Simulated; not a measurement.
**Run report: Al₁₂N, geometry relaxation (part 1 of 2)**

The run: geometry relaxation of Al₁₂N (slab, 13 atoms in the cell). Method and program: DFT PBE, scalar-relativistic, plane waves, PAW, PAW set soft_1, no spin polarisation.

The structure derives from an entry of the Crystallography Open Database. The input holds or restrains some coordinates. Forces given for the steps count only the free coordinates.

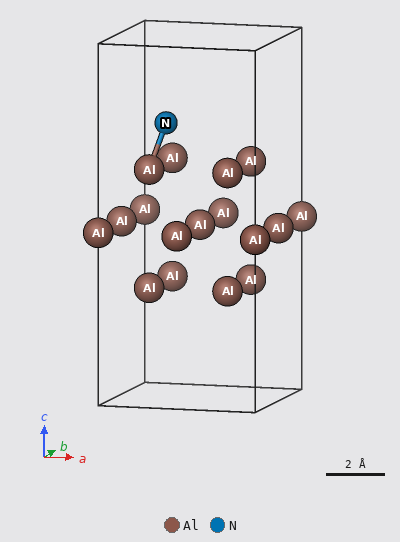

Figure 1. The structure as given in the input (ball-and-stick view of the cell of the calculation, with the vacuum cut short, seen slightly off an axis). An atom can appear more than once, as a periodic image.

### Input file
```yaml
crystal:
  lattice:
    - [5.7135165839, 0.0, 0.0]
    - [0.0, 5.7135165839, 0.0]
    - [0.0, 0.0, 19.674695409]
  atoms:
    - { symbol: Al, position: [0.25, 0.25, 0.2033068323] }
    - { symbol: Al, position: [0.25, 0.75, 0.2033068323] }
    - { symbol: Al, position: [0.75, 0.25, 0.2033068323] }
    - { symbol: Al, position: [0.75, 0.75, 0.2033068323] }
    - { symbol: Al, position: [0.0, 0.0, 0.3092728581] }
    - { symbol: Al, position: [0.0, 0.5, 0.3092728581] }
    - { symbol: Al, position: [0.5, 0.0, 0.3092728581] }
    - { symbol: Al, position: [0.5, 0.5, 0.3092728581] }
    - { symbol: Al, position: [0.25, 0.25, 0.4154928571] }
    - { symbol: Al, position: [0.25, 0.75, 0.4154928571] }
    - { symbol: Al, position: [0.75, 0.25, 0.4154928571] }
    - { symbol: Al, position: [0.75, 0.75, 0.4154928571] }
    - { symbol: "N", position: [0.3333333333, 0.3333333333, 0.4968662948] }
basis:
  ecutwfc: 420
kpoints:
  mp_grid: { grid: [5, 5, 1] }
hamiltonian:
  xc: pbe
  pseudopotentials: { kind: paw, paw: { folder: soft_1 } }
scf:
  occupations: { method: gaussian, width: 0.1 }
output:
  forces: true
  eigenvalues: true
  write_density: true
  write_potential: true
  elf: true
  volumetric_format: npy
relax:
  adjacent_minimum: "off"
  f_tol: 0.025
  max_steps: 16
  constraints:
    - { sites: [0, 1, 2, 3, 4, 5, 6, 7, 8, 9, 10, 11] }
    - { sites: [12], fix: xy }
efield:
  axis: 3
  dipole_correction: true
  ramp_width: 0.04
```

Machine: 1 thread of Intel Xeon (Granite Rapids), 32 GiB of memory available, shared host.

Command:
```bash
dft run input.yaml --threads 1 --pin off --max-ram 3072MiB --backend cpu --events-out ev --progress --plain --runs-dir out
```

### The program's output
```
Engine: dft, x86_64-unknown-linux-gnu
Pseudopotentials: kind: paw
Pseudopotential: Al, paw, valence charge 3, recommended cutoff 420 eV (normal), [file]
Pseudopotential: N, paw, valence charge 5, recommended cutoff 420 eV (normal), [file]
Functional definition: PBE
  parameter kappa = 0.804
  parameter beta = 0.06672455060314922
  exchange = pbe_x(kappa = kappa, mu = beta*pi^2/3)
  correlation = pbe_c(beta = beta)
Crystal: 13 atoms, lattice volume = 642.266 Å³
Basis set: ecut = 420 eV, 12653 PW (Γ), exchange–correlation on 80×80×270 points (8 copies of the dense FFT grid, shifted against one another)
Bands: 34, of which v1, the nominal top of the filled ones, is band 21 counted from 1 (20 counted from 0)
Symmetry: 2 space group operations
Space group: Cm (ITA 8), of the structure as read, at distance tolerance 8.6e-5 Å
k-points: 9 of 25 (time reversal used)
Non-local potential: Al, projectors of the file, l = 0: 2, l = 1: 2, l = 2: 1
Non-local potential: N, projectors of the file, l = 0: 2, l = 1: 2, l = 2: 1
PAW form: soft (Blöchl's): semilocal exchange-correlation on the pseudo side does not see the compensation charge
PAW one-centre angular grid: Al, 110 points (default); XC on 64 Gauss nodes
PAW one-centre angular grid: N, 110 points (default); XC on 64 Gauss nodes
Initial density: superposition of atomic densities (neutral atoms: chi_scale 0, normalization atom)
Initial wavefunctions: pseudopotential atomic-orbital guess
Functional: x = pbe(κ = 0.804, μ = 0.2195149727645171), c = pbe(β = 0.06672455060314922)
SCF iter   1: F=—  HF=-6832.871331 eV  |F-HF|=—  |Δ(HF+E_count)|=         —  Δρ=4.48e-2  dr2=3.49e1  ethr=3.10e-3  p=-0.000 e·Å  D=-4.43e-7 V/Å  ΔV_dip=0.00 eV  dr2_dipole=7.17e0  V_vac-E_F(+/−)=6.53/6.53 eV  ⟨swp⟩=8.6  Hψ=1823  notcnv=0
efield: sawtooth ramp at fractional position 0.8301 (placed from the atoms, in the widest stretch of the axis that holds none; the zero of the levels goes with the place), width 0.0400; the density the first Hamiltonian is built on has a dipole p = -0.000 e·Å; the dipole correction subtracts the counter field D = -4.43e-7 V/Å, which shifts the + side's vacuum level by +0.00 eV against the − side's; the planar-averaged density in the ramp window peaks in size at 3.9e-7 e/Å³
preconditioner: auto → LDOS  [metal: Δε(μ)=0.047 eV  Ē_g=6.167 eV  σ=0.100 eV  W_gap=0.26  n_scr=66 (ndim 8)  ℏωp=9.2 eV  f_vac=0.499  D(μ)=4.33/eV (n_scr^D=10)  β→1.0]
SCF iter   2: F=—  HF=-6834.567258 eV  |F-HF|=—  |Δ(HF+E_count)|=    1.70e0  Δρ=7.15e-2  dr2=1.21e2  ethr=3.10e-3  p=-0.549 e·Å  D=-1.55e-1 V/Å  ΔV_dip=3.04 eV  dr2_dipole=3.41e1  V_vac-E_F(+/−)=6.34/3.30 eV  ⟨swp⟩=4.3  Hψ=918  notcnv=0  defer=61  recentre
SCF iter   3: F=—  HF=-6828.710095 eV  |F-HF|=—  |Δ(HF+E_count)|=    5.86e0  Δρ=2.05e-2  dr2=9.80e0  ethr=3.10e-3  p=-0.104 e·Å  D=-2.92e-2 V/Å  ΔV_dip=0.57 eV  dr2_dipole=2.67e0  V_vac-E_F(+/−)=6.10/5.52 eV  ⟨swp⟩=3.1  Hψ=892  notcnv=0  defer=51
SCF iter   4: F=—  HF=-6827.698262 eV  |F-HF|=—  |Δ(HF+E_count)|=    1.01e0  Δρ=5.80e-3  dr2=4.13e-1  ethr=3.10e-3  p=-0.306 e·Å  D=-8.63e-2 V/Å  ΔV_dip=1.70 eV  dr2_dipole=6.62e-2  V_vac-E_F(+/−)=6.11/4.41 eV  ⟨swp⟩=2.6  Hψ=507  notcnv=0  defer=53
SCF iter   5: F=—  HF=-6827.686855 eV  |F-HF|=—  |Δ(HF+E_count)|=   1.14e-2  Δρ=2.90e-3  dr2=3.45e-2  ethr=1.01e-3  p=-0.338 e·Å  D=-9.52e-2 V/Å  ΔV_dip=1.87 eV  dr2_dipole=6.20e-3  V_vac-E_F(+/−)=6.20/4.32 eV  ⟨swp⟩=2.0  Hψ=460  notcnv=0  defer=54
SCF iter   6: F=—  HF=-6827.681194 eV  |F-HF|=—  |Δ(HF+E_count)|=   5.66e-3  Δρ=9.65e-4  dr2=4.06e-3  ethr=8.41e-5  p=-0.335 e·Å  D=-9.43e-2 V/Å  ΔV_dip=1.86 eV  dr2_dipole=4.64e-4  V_vac-E_F(+/−)=6.18/4.33 eV  ⟨swp⟩=2.0  Hψ=410  notcnv=0  defer=54
SCF iter   7: F=—  HF=-6827.680589 eV  |F-HF|=—  |Δ(HF+E_count)|=   6.05e-4  Δρ=7.67e-4  dr2=7.77e-3  ethr=9.89e-6  p=-0.328 e·Å  D=-9.24e-2 V/Å  ΔV_dip=1.82 eV  dr2_dipole=1.18e-3  V_vac-E_F(+/−)=6.14/4.32 eV  ⟨swp⟩=2.0  Hψ=460  notcnv=0  defer=54
SCF iter   8: F=—  HF=-6827.680132 eV  |F-HF|=—  |Δ(HF+E_count)|=   4.56e-4  Δρ=4.02e-5  dr2=4.59e-5  ethr=9.89e-6  p=-0.329 e·Å  D=-9.27e-2 V/Å  ΔV_dip=1.82 eV  dr2_dipole=6.40e-6  V_vac-E_F(+/−)=6.15/4.32 eV  ⟨swp⟩=2.0  Hψ=409  notcnv=0  defer=54
SCF iter   9: F=-6827.680123 eV  HF=-6827.680134 eV  |F-HF|=1.15e-5  |Δ(HF+E_count)|=   1.93e-6  Δρ=2.88e-5  dr2=1.11e-5  ethr=3.81e-8  p=-0.329 e·Å  D=-9.27e-2 V/Å  ΔV_dip=1.82 eV  dr2_dipole=2.77e-6  V_vac-E_F(+/−)=6.14/4.32 eV  ⟨swp⟩=28.2  Hψ=3763  notcnv=0
SCF 1 converged in 9 iterations: F = -6827.680123 eV  dr2 = 1.11e-5
  greatest PAW one-centre occupation: 0.837 electrons in one spin orbital (limit 2), on the N atom at site 12 (counted from 0), in its partial waves of l = 0
relax step   1: F+E_penalty+E_count = -6827.68012291 eV  Δ(F+E_penalty+E_count) = +0.000e0 eV  max|allowed force component| = 1.361e-1 eV/Å  Δτ_max = 0.0000 Å  (9 SCF iters, dr2 threshold 1.56e-5 eV, accepted)
Initial density: handed on by an earlier stage of this run
Initial wavefunctions: those handed on with the density
iter 1 solved again at ethr=2.22e-6 eV; its pass at ethr=3.10e-3 eV (dr2=9.11e-4 eV) is discarded
SCF iter   1: F=—  HF=-6827.680633 eV  |F-HF|=—  |Δ(HF+E_count)|=         —  Δρ=2.42e-4  dr2=8.90e-4  ethr=2.22e-6  p=-0.329 e·Å  D=-9.27e-2 V/Å  ΔV_dip=1.82 eV  dr2_dipole=1.46e-4  V_vac-E_F(+/−)=6.14/4.32 eV  ⟨swp⟩=1.0  Hψ=828  notcnv=0
efield: sawtooth ramp at fractional position 0.8301 (handed on by an earlier solve), width 0.0400; the density the first Hamiltonian is built on has a dipole p = -0.329 e·Å; the dipole correction subtracts the counter field D = -9.27e-2 V/Å, which shifts the + side's vacuum level by +1.82 eV against the − side's; the planar-averaged density in the ramp window peaks in size at 1.7e-6 e/Å³
preconditioner: auto → LDOS  [metal: Δε(μ)=0.055 eV  Ē_g=6.177 eV  σ=0.100 eV  W_gap=0.30  n_scr=66 (ndim 8)  ℏωp=9.4 eV  f_vac=0.521  D(μ)=6.59/eV (n_scr^D=28)  β→1.0]
SCF iter   2: F=—  HF=-6827.680402 eV  |F-HF|=—  |Δ(HF+E_count)|=   2.31e-4  Δρ=6.07e-5  dr2=1.45e-5  ethr=2.17e-6  p=-0.329 e·Å  D=-9.27e-2 V/Å  ΔV_dip=1.82 eV  dr2_dipole=6.09e-7  V_vac-E_F(+/−)=6.14/4.32 eV  ⟨swp⟩=1.2  Hψ=254  notcnv=0
SCF iter   3: F=—  HF=-6827.680444 eV  |F-HF|=—  |Δ(HF+E_count)|=   4.14e-5  Δρ=2.57e-5  dr2=8.72e-6  ethr=2.82e-9  p=-0.329 e·Å  D=-9.28e-2 V/Å  ΔV_dip=1.83 eV  dr2_dipole=9.36e-7  V_vac-E_F(+/−)=6.14/4.32 eV  ⟨swp⟩=17.2  Hψ=3000  notcnv=0
SCF iter   4: F=—  HF=-6827.680445 eV  |F-HF|=—  |Δ(HF+E_count)|=   1.73e-6  Δρ=1.19e-5  dr2=1.86e-6  ethr=2.13e-8  p=-0.329 e·Å  D=-9.28e-2 V/Å  ΔV_dip=1.83 eV  dr2_dipole=1.76e-7  V_vac-E_F(+/−)=6.15/4.32 eV  ⟨swp⟩=1.0  Hψ=252  notcnv=0
SCF iter   5: F=-6827.680445 eV  HF=-6827.680445 eV  |F-HF|=1.33e-8  |Δ(HF+E_count)|=   3.65e-8  Δρ=1.49e-6  dr2=3.95e-8  ethr=2.82e-9  p=-0.329 e·Å  D=-9.28e-2 V/Å  ΔV_dip=1.83 eV  dr2_dipole=5.37e-9  V_vac-E_F(+/−)=6.15/4.32 eV  ⟨swp⟩=13.8  Hψ=2363  notcnv=0
SCF 2 converged in 5 iterations: F = -6827.680445 eV  dr2 = 3.95e-8
relax step   2: F+E_penalty+E_count = -6827.68044537 eV  Δ(F+E_penalty+E_count) = -3.225e-4 eV  max|allowed force component| = 7.379e-2 eV/Å  Δτ_max = 0.0029 Å  (5 SCF iters, dr2 threshold 1.16e-6 eV, accepted)
SCF iter   1: F=—  HF=-6827.680797 eV  |F-HF|=—  |Δ(HF+E_count)|=         —  Δρ=3.16e-4  dr2=1.56e-3  ethr=3.07e-5  p=-0.329 e·Å  D=-9.28e-2 V/Å  ΔV_dip=1.83 eV  dr2_dipole=2.70e-4  V_vac-E_F(+/−)=6.14/4.32 eV  ⟨swp⟩=1.0  Hψ=450  notcnv=0
efield: sawtooth ramp at fractional position 0.8301 (handed on by an earlier solve), width 0.0400; the density the first Hamiltonian is built on has a dipole p = -0.329 e·Å; the dipole correction subtracts the counter field D = -9.28e-2 V/Å, which shifts the + side's vacuum level by +1.83 eV against the − side's; the planar-averaged density in the ramp window peaks in size at 1.7e-6 e/Å³
preconditioner: auto → LDOS  [metal: Δε(μ)=0.056 eV  Ē_g=6.176 eV  σ=0.100 eV  W_gap=0.30  n_scr=66 (ndim 8)  ℏωp=9.4 eV  f_vac=0.521  D(μ)=6.57/eV (n_scr^D=28)  β→1.0]
SCF iter   2: F=—  HF=-6827.680633 eV  |F-HF|=—  |Δ(HF+E_count)|=   1.64e-4  Δρ=7.83e-5  dr2=2.25e-5  ethr=3.81e-6  p=-0.330 e·Å  D=-9.29e-2 V/Å  ΔV_dip=1.83 eV  dr2_dipole=1.80e-7  V_vac-E_F(+/−)=6.15/4.32 eV  ⟨swp⟩=1.0  Hψ=378  notcnv=0
SCF iter   3: F=—  HF=-6827.680564 eV  |F-HF|=—  |Δ(HF+E_count)|=   6.91e-5  Δρ=3.62e-5  dr2=1.69e-5  ethr=5.49e-8  p=-0.330 e·Å  D=-9.29e-2 V/Å  ΔV_dip=1.83 eV  dr2_dipole=1.94e-6  V_vac-E_F(+/−)=6.15/4.32 eV  ⟨swp⟩=2.9  Hψ=610  notcnv=0
SCF iter   4: F=—  HF=-6827.680566 eV  |F-HF|=—  |Δ(HF+E_count)|=   1.72e-6  Δρ=1.59e-5  dr2=3.16e-6  ethr=4.11e-8  p=-0.330 e·Å  D=-9.29e-2 V/Å  ΔV_dip=1.83 eV  dr2_dipole=2.91e-7  V_vac-E_F(+/−)=6.15/4.32 eV  ⟨swp⟩=1.0  Hψ=252  notcnv=0
SCF iter   5: F=-6827.680566 eV  HF=-6827.680566 eV  |F-HF|=2.55e-9  |Δ(HF+E_count)|=   4.44e-8  Δρ=1.64e-6  dr2=4.64e-8  ethr=2.44e-10  p=-0.330 e·Å  D=-9.29e-2 V/Å  ΔV_dip=1.83 eV  dr2_dipole=5.42e-9  V_vac-E_F(+/−)=6.15/4.32 eV  ⟨swp⟩=14.8  Hψ=2567  notcnv=0
SCF 3 converged in 5 iterations: F = -6827.680566 eV  dr2 = 4.64e-8
relax step   3: F+E_penalty+E_count = -6827.68056568 eV  Δ(F+E_penalty+E_count) = -1.203e-4 eV  max|allowed force component| = 3.783e-3 eV/Å  Δτ_max = 0.0035 Å  (5 SCF iters, accepted)
```

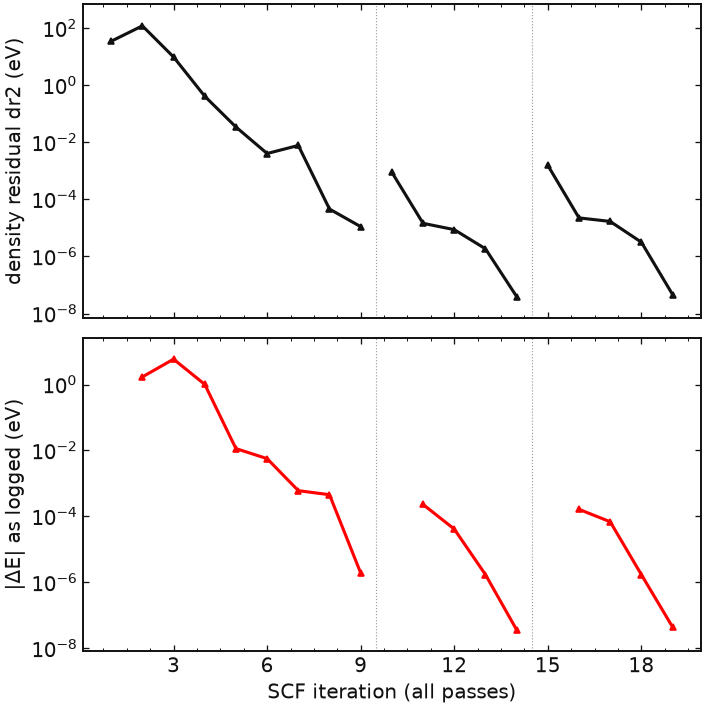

Figure 2. Convergence of the self-consistent field: density residual dr2 and size of the energy change against the SCF iteration. The dotted lines part the SCF passes of the relaxation: geometry steps, rejected trials and re-solves on a re-selected basis. The passes take 9, 5 and 5 iterations.

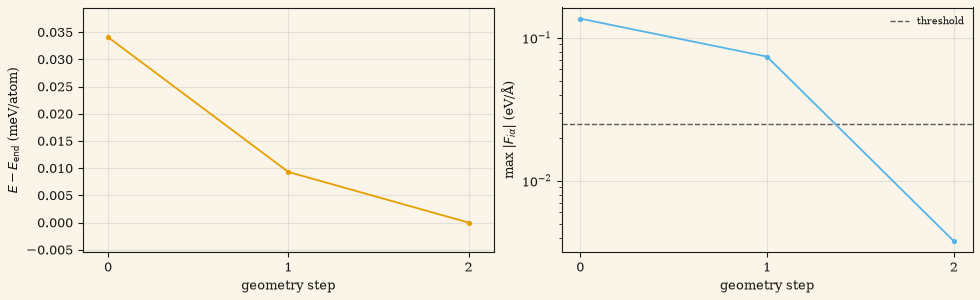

Figure 3. Progress of the restrained relaxation, step by step (the first geometry is step 0 here and step 1 in the log). The energy falls by next to nothing (0.0 meV per atom) in 2 geometry steps. The largest force component goes from 0.14 to 0.0038 eV/Å. The atom that moves furthest is N13 (0.006 Å). Al stays in place. The lattice vectors keep their values. Among the contacts that change: Al9–N13 1.737 → 1.743 Å. (Atoms are counted from 1 in the order of the input.)

The PBE relaxation behind this (13 atoms in its input) needed 28 s of wall time on one thread of Intel Xeon 6975P-C (Granite Rapids). The machine was shared, so the time is rough. The program was a development build.
